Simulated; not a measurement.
# Al2O3 (R-3c): Cl_O, q = −1, part 2 of 2

Aim: the structure, spin and electronic states of Cl_O in Al2O3 (R-3c) with charge −1. The model is a cell of 80 host atoms with 1 O taken out and 1 Cl put in.

Plane-wave PAW DFT, PBEsol; relaxation and single points of a defect supercell at fixed charge in a uniform background.

So far: The structure; Relaxing the atoms, PBEsol.

### Step 3. Levels and charges at this geometry

Level of this step: plane-wave PAW DFT, PBEsol; single point of a charged defect supercell on the structure relaxed with PBEsol; PAW set soft_1.

Defect states can disperse in a cell of this size, so the energy is taken again at a 2×2×2 shifted mesh, on the relaxed structure. This run also reports how far each state near the gap is spread.

The sampling is now a 2×2×2 shifted mesh.

File qm1.point/input.yaml:

```yaml
crystal:
  checkpoint: "../qm1.relax.run"
  host: checkpoint
total_charge: -1
basis:
  ecutwfc: 420
  xc_grid: 2
hamiltonian:
  xc: pbesol
  pseudopotentials: { kind: paw, paw: { folder: soft_1 }, xc_functional: pbe }
kpoints:
  mp_grid: { grid: [2, 2, 2], shift: [0.5, 0.5, 0.5] }
scf:
  occupations: { method: fermi_dirac, width: 0.01 }
  max_iter: 80
output:
  forces: true
  eigenvalues: true
  charged_corrections:
    epsilon: [3.29, 3.29, 3.26]
    static_epsilon: [9.66, 9.66, 11.75]
    defect_position: [0.625, 0.277916, 0.472084]
  eigenstates: { localisation: true }
  populations: true
  band_densities: [{ bands: [v1, v1] }, { bands: [c1, c1] }]
  write_density: true
  write_potential: true
  volumetric_format: npy
checkpoint:
  read: "../qm1.relax.run"
  write: "../qm1.point.run"
  compress: false
  write_wavefunctions: false
  write_every: 100000
```

Started as:

```console
> dft run input.yaml --threads 4 --pin off --max-ram 7536MiB --backend cpu --events-out ev --progress --plain --runs-dir out
```

Numbers of over 12 decimals in the logs are rounded to 6 here.

The log of the run:

```text
[...]
crystal.checkpoint: the structure is that of <dir>, a `relax` run, at its step 6: its result, under pbesol at a charge of -1 e; 80 atoms read, 0 with a starting moment; crystal.structure_sha256 for this input is
[...]
Crystal: 80 atoms, lattice volume = 684.717 Å³
Basis set: ecut = 420 eV, 13355 PW (Γ), exchange–correlation on 144×144×144 points (8 copies of the dense FFT grid, shifted against one another)
Bands: 273, of which v1, the nominal top of the filled ones, is band 193 counted from 1 (192 counted from 0)
Symmetry: 1 space group operations
[...]
k-points: 4 of 8 (time reversal used)
[...]
SCF iter   6: F=-44309.100649 eV  HF=-44309.100649 eV  |F-HF|=2.59e-8  |Δ(HF+E_count)|=   4.19e-9  Δρ=2.86e-6  dr2=3.99e-8  ethr=2.59e-11  ⟨swp⟩=15.8  Hψ=7532  notcnv=0
SCF 1 converged in 6 iterations: F = -44309.100649 eV  dr2 = 3.99e-8
[...]
SCF converged after 6 iterations
Free energy (F): -44309.100649 eV
[...]
Internal energy: -44309.100649 eV  (E = F + TS)
E sigma→0 (E₀):  -44309.100649 eV
Fermi energy:    15.153732 eV
[...]
--- Forces (eV/Å), atoms counted from 1 ---
  atom   1  Al     0.00596299    -0.02093032     0.00599645
  atom   2  Al     0.01403998    -0.01476361    -0.01272083
  [... 13 atoms left out ...]
  atom  16  O      0.01063170     0.01304890     0.01241192
  [... 1 atom left out ...]
  atom  18  O     -0.02921418     0.03070158     0.00671342
  [... 22 atoms left out ...]
  atom  41  Al     0.00570280    -0.02033558     0.01205677
  [... 3 atoms left out ...]
  atom  45  O      0.02888712     0.02585819    -0.00378358
  [... 3 atoms left out ...]
  atom  49  Cl    -0.01046405     0.01619180     0.00036178
  [... 3 atoms left out ...]
  atom  53  Al    -0.00451741    -0.00170450    -0.00591833
  atom  54  Al     0.00480675     0.00438690     0.00595429
  [... 3 atoms left out ...]
  atom  58  O     -0.01135227     0.04148348    -0.00744554
  [... 21 atoms left out ...]
  atom  80  O     -0.01738918    -0.00271191    -0.01239095
  max |Σ_I F_I| component: 1.41e-5 eV/Å
[...]
F Makov-Payne    = n/a  (the rows are of the electrons' constant alone; dft place-levels tells what screens the charge)
[...]
--- Band table (eV) ---
[...]
[... further k-points left out ...]
--- Löwdin populations: 80 sites ---
  site symbol       q [e]
     0     Al      1.7729
     1     Al      1.8550
  [... 13 atoms left out ...]
    15      O      6.7823
  [... 1 atom left out ...]
    17      O      6.7813
  [... 22 atoms left out ...]
    40     Al      1.8550
  [... 3 atoms left out ...]
    44      O      6.7830
  [... 3 atoms left out ...]
    48     Cl      6.9045
  [... 3 atoms left out ...]
    52     Al      1.8308
    53     Al      1.8307
  [... 3 atoms left out ...]
    57      O      6.7813
  [... 21 atoms left out ...]
    79      O      6.7824
  spilling = 0.008056 (of n_electrons = 386.000000)
--- Band densities, each state counted as filled ---
  window                                       electrons  max residual (eV)  cut levels
  bands: [v1, v1]                               2.000000             1.6e-9           0
  bands: [c1, c1]                               2.000000             2.4e-4           0
```

The job ended after 62 s (4 threads of Arm Neoverse V1, shared host; peak memory 3.5 GiB).

Under PBEsol at a 2×2×2 shifted mesh the largest force component on this structure is 0.05 eV/Å.

From eigenstates.tsv, first k-point; energies on the run's zero. The participation number counts the atoms that a state is spread over, of 80; bands count from 0.

```tsv
spin	band	energy (eV)	occupation	participation	largest share on	share
both	187	7.475	2.00	35.3	O66	0.06
both	188	7.488	2.00	41.5	O16	0.04
both	189	7.504	2.00	32.6	O47	0.08
both	190	7.637	2.00	47.3	O16	0.04
both	191	7.700	2.00	42.8	Cl49	0.04
both	192	14.016	2.00	79.0	Al53	0.01
both	193	15.435	0.00	22.9	Cl49	0.15
both	194	15.477	0.00	31.2	Cl49	0.11
both	195	15.778	0.00	10.1	Cl49	0.26
both	196	16.254	0.00	23.9	Cl49	0.16
both	197	16.342	0.00	41.2	Cl49	0.09
```

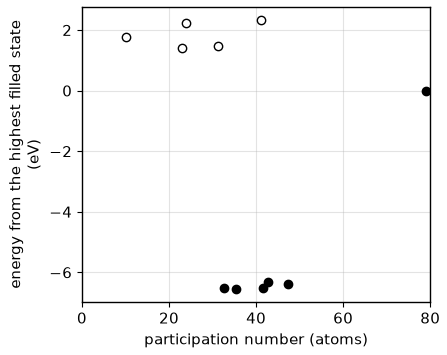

States next to the filling edge at the first k-point: energy against spread. Filled marks are occupied, open marks empty.

Under PBEsol at the first k-point of a 2×2×2 shifted mesh, the highest filled state is spread over 79 of 80 atoms, and the lowest empty one, 1.42 eV above it, is spread over 23 of 80 atoms.

Valence electrons by atom (Löwdin), nearest atoms first, with the excess over far atoms of the same element, which can also hold differences between inequivalent host sites (the log counts sites from 0):

```tsv
atom	distance from the centre (Å)	electrons	excess
Cl49	0.15	6.904	-
Al54	2.15	1.831	0.056
Al53	2.15	1.831	0.056
Al41	2.21	1.855	0.080
Al2	2.21	1.855	0.080
O80	2.52	6.782	-0.001
O16	2.52	6.782	-0.001
O58	2.65	6.781	-0.002
```

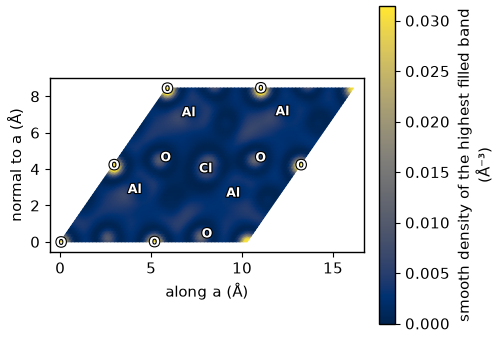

Smooth density of the highest filled band in the ac plane at fractional y = 0.278, through the centre, with atoms of Al and O and Cl within 0.45 Å of it.

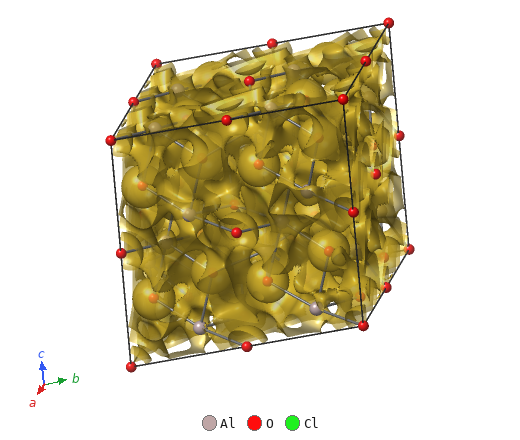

Surface of smooth density of the highest filled band = 0.0026 Å⁻³, which holds about 70 % of the integral of its size. Bonds to atoms that aren't drawn are left out.

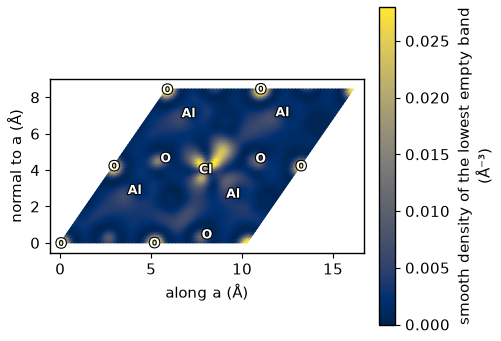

Smooth density of the lowest empty band in the ac plane at fractional y = 0.278, through the centre, with atoms of Al and O and Cl within 0.45 Å of it.

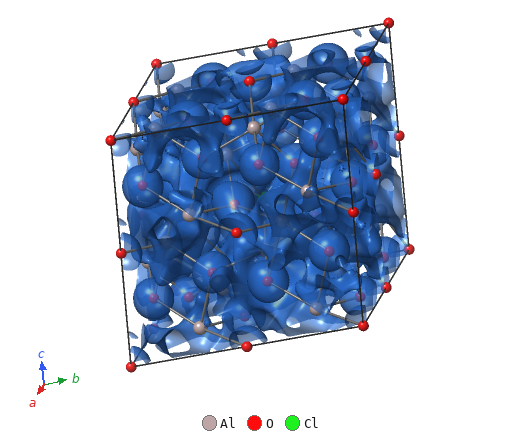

Surface of smooth density of the lowest empty band = 0.0024 Å⁻³, which holds about 70 % of the integral of its size. Bonds to atoms that aren't drawn are left out.

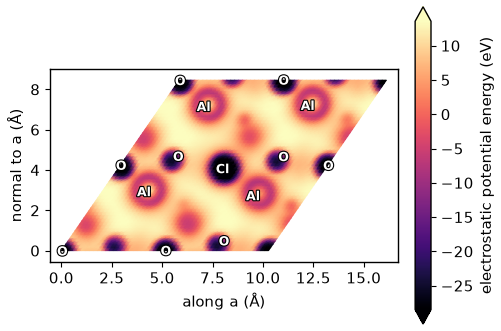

Electrostatic potential energy in the ac plane at fractional y = 0.278, through the centre, with atoms of Al and O and Cl within 0.45 Å of it. With pseudopotentials it is smooth inside the atoms' cores, unlike the true potential.

From the caveats of place-levels on the PBEsol run of this state at a 2×2×2 shifted mesh, each cut to its opening words:

- charge −1: it parts from the run at its places by a charge that spreads by about 3.7 Å along one vector (1.4 Å or more is wide), by its potential at epsilon [3.29, 3.29, [...]
- charge −1: a band-filling correction moves a carrier to the host's band edge, which changes its energy by -1.770 eV
- charge −1: its displacements don't fall off away from the defect: farther atoms stand 0.014 Å off the host's places

### Step 4. Outcome

* charge: −1
* total moment: none, the run has no spin polarisation
* energy gained in the first finished relaxation of this state as set up: 5.83 eV, from the randomly displaced start
* largest displacement from the ideal sites: 0.35 Å
* neighbours of Cl49: Al 2.14, Al 2.14, Al 2.27, Al 2.27, O 2.66, O 2.66, O 2.69, O 2.69, O 2.69, O 2.69 Å
* move of Cl49 off its site: 0.15 Å
* highest filled state at the first k-point: spread over 79 of 80 atoms
* lowest empty state at the first k-point: 1.42 eV above it, spread over 23 of 80 atoms

At charge −1 the cell relaxes by 5.83 eV from its start (a figure that depends in part on that start) in its first finished relaxation; after the last one (PBEsol) atoms stand up to 0.35 Å from the ideal sites; at the first k-point the highest filled state is spread over 79 of 80 atoms and the lowest empty one lies 1.42 eV above it. place-levels (PBEsol) holds charge −1 at 0 μB, and puts (0/−1) at 6.06 eV (with band filling) above the valence top, with a gap of 6.04 eV. The energy fell by 5.829 eV from the randomly displaced start; against the sites as typed, Al41 ends farthest off, by 0.35 Å, once the mean shift is taken out. Against a neutral run at the same places, place-levels reads the difference in charge as wide (3.67 Å where it is widest against the cell, wide from 1.36 Å); the carrier so read can be that of either run. Under PBEsol at a 2×2×2 shifted mesh, the place-levels run that reads this state adds a band-filling term of -1.77 eV, which it does where it finds carriers beyond a band edge of the host. Keep in mind: PBEsol makes the gap too small and tends to spread out bound carriers.

[Logs are printed without paths, hosts, clocks, repeated set-up lines and the standing remarks that a program may print on its own settings, such as how far it seeks lower states.]

[Hosts, paths, dates, database ids (printed as entryN), source tags and the programs' standing remarks are cut or masked in the printed files.]

[A defect's name tells the site on which it was built; relaxed atoms can leave that site.]

[For some hosts the program warned that the k-mesh of the response run may be too coarse for force constants and the static dielectric constant; such warnings are not shown here.]
